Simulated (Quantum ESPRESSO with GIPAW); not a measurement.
# YH₃O₃: ⁸⁹Y shift tensor and powder pattern

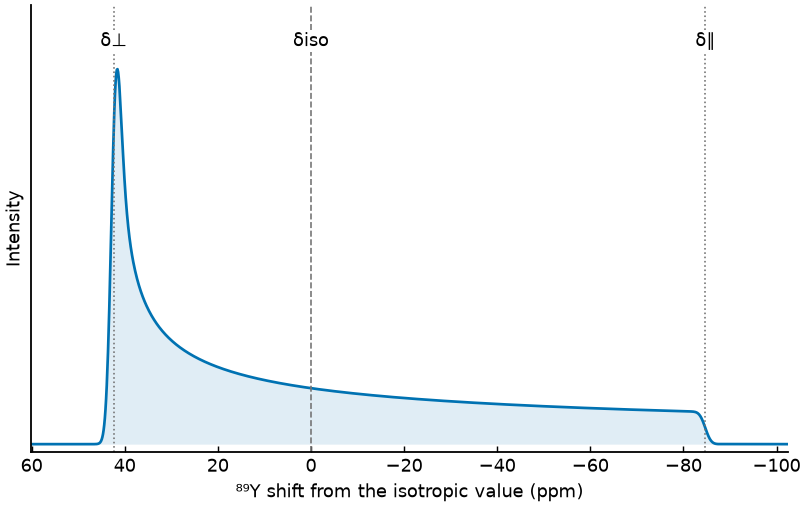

YH₃O₃ in the hexagonal space group P6₃/m. The magnetic shielding tensors come from a GIPAW calculation (PBEsol, Quantum ESPRESSO), after atoms and cell had been relaxed with PBEsol-D3(BJ). The plot shows what the Y site would give in a powder that doesn't spin, from the shielding tensor alone; couplings to other nuclei are left out, and 2.3 ppm of broadening is added. No reference line is used, so all values count from the isotropic shift.

Each Y atom has nine O at 2.38 to 2.41 Å. Two of the three principal shifts coincide, so the pattern has one high edge at δ⊥ = 42.3 ppm, where the field lies across the unique axis, and runs out at δ∥ = −84.7 ppm, where it lies along it. Far more crystallites have the axis across the field than along it, which is why the edge at δ⊥ is the high one. The span is 127.0 ppm and the skew 1.00. Fast spinning at the magic angle would gather all this into one line at zero, the mean of the three.

Measured cost of this study's runs, whether or not they are used above (PBEsol, YH3O3, 14 atoms, k-mesh 3×3×4, cutoff 55 Ry), all on 4 MPI ranks of Arm Neoverse V2, shared host:

| program | run | wall time |
| --- | --- | --- |
| Quantum ESPRESSO's pw.x | SCF | 64 s |
| Quantum ESPRESSO's gipaw.x | NMR shieldings | 4.9 min |

Each time is that of one step. Some steps read the files of earlier runs, which need not all be listed here.

[This study's Quantum ESPRESSO runs used a patched development version (8.0dev).]
